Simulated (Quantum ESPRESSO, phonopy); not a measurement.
## AgCl: pressure against volume, fitted and tested on a withheld row

The database entry behind the starting cell differs from later determinations by our own check (an axis about 1.4 % short against later determinations), so it need not match the best structure at ambient conditions.

System: AgCl, 1 Ag and 1 Cl in the cell, space group Fm-3m. From the study “AgCl (Fm-3m): a volume series of phonon spectra”.

Method: DFT LDA, scalar-relativistic, plane waves, GBRV ultrasoft pseudopotentials (Quantum ESPRESSO 7.5). Settings shared by all rows: cutoff 40 Ry. Imaginary modes appear at V/V0 = 0.97 and 0.985, so too few stable volumes remain for a free-energy fit. The printed pressures lie 0.83 GPa below −dE/dV of the same runs on average, in a series that spans 5.6 GPa: energy and stress disagree, as they do when the basis is incomplete, so the pressures are not converged. The supercell is small, so only a few wavevectors are exact.

Computed values, one withheld:

| volume (Å³/atom) | pressure (GPa) |
| --- | --- |
| 18.427 | 2.401 |
| 18.712 | 1.142 |
| 18.997 | -0.008 |
| 19.281 | -1.057 |
| 19.566 | ? |
| 19.946 | -3.154 |

Q: Fit the rows given and predict the pressure at volume = 19.566 Å³/atom.

**Law.** The bulk modulus is B = −dP/d ln V, and it changes with volume, so the pressure is fitted as a parabola in u = ln(V/19.281). In symbols, P = c0 + c1 u + c2 u², with pressure in GPa.

**Fit.** Least squares on 5 rows gives c0 = -1.05806, c1 = -68.0215 and c2 = 183.4.

| volume (Å³/atom) | u | computed | fit | computed − fit |
| --- | --- | --- | --- | --- |
| 18.427 | -0.045303 | 2.401 | 2.3999 | 0.0011 |
| 18.712 | -0.029955 | 1.142 | 1.1441 | -0.0021 |
| 18.997 | -0.014839 | -0.008 | -0.0083 | 0.0003 |
| 19.281 | 0 | -1.057 | -1.0581 | 0.0011 |
| 19.946 | 0.033908 | -3.154 | -3.1537 | -0.0003 |

At V = 19.281, where u = 0, the slope gives B = −dP/d ln V = 68 GPa. The fit crosses zero pressure at u = -0.015, V = 18.99 Å³/atom.

**Prediction.** At volume = 19.566 Å³/atom, u = 0.014673, so the law predicts -2.0167 GPa. The computed value is -2.010 GPa, 0.0067 above the prediction (0.3 % of it). The row lies between fitted rows, so this is an interpolation. The miss is 5.7 times the rms residual of the fit, 0.0012.

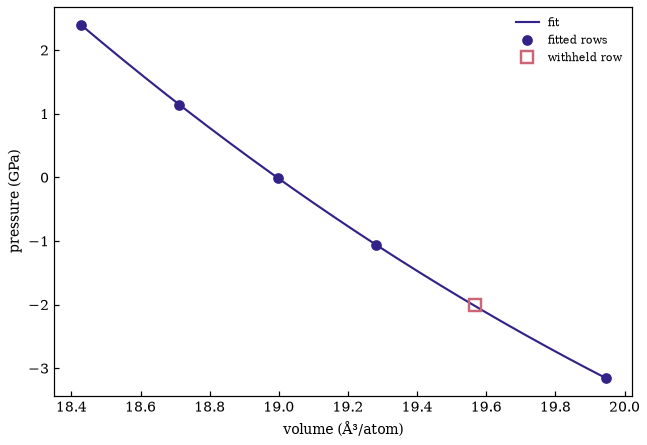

The rows, the fitted law and the withheld row.

Wall times in the study that this comes from, which may hold more runs than are used here (LDA, AgCl, cutoff 40 Ry), on shared hosts:

| program | run | atoms | k-mesh | supercell | hardware | runs | wall time |
| --- | --- | --- | --- | --- | --- | --- | --- |
| Quantum ESPRESSO's pw.x | SCF | 2 | 6×6×6 | – | 8 MPI ranks of Arm Neoverse V2 | 1 | 1.9 s |
| Quantum ESPRESSO's pw.x | cell relaxation | 2 | 8×8×8 | – | 8 MPI ranks of Arm Neoverse V2 | 1 | 11 s |
| Quantum ESPRESSO's pw.x | SCF | 2 | 8×8×8 | – | 8 MPI ranks of Arm Neoverse V2 | 6 | 2.7 to 2.8 s each |
| Quantum ESPRESSO's ph.x | phonons by linear response | 2 | 8×8×8 | – | 8 MPI ranks of Arm Neoverse V2 | 6 | 50 to 52 s each |
| Quantum ESPRESSO's pw.x | SCF | 16 in the unit cell | 3×3×3 | 2×2×2 | 4 MPI ranks of Arm Neoverse V2 | 5 | 95 s to 1.7 min each |
| Quantum ESPRESSO's pw.x | SCF | 16 in the unit cell | 4×4×4 | 2×2×2 | 4 MPI ranks of Arm Neoverse V2 | 2 | 3.6 min each |

Each time is that of one step. Some steps read the files of earlier runs, which need not all be listed here.

[Hosts, paths, dates, database ids (printed as entryN), source tags and the programs' standing remarks are cut or masked in the printed files.]

[A step with changed settings may run another functional than the one named; its input shows which.]
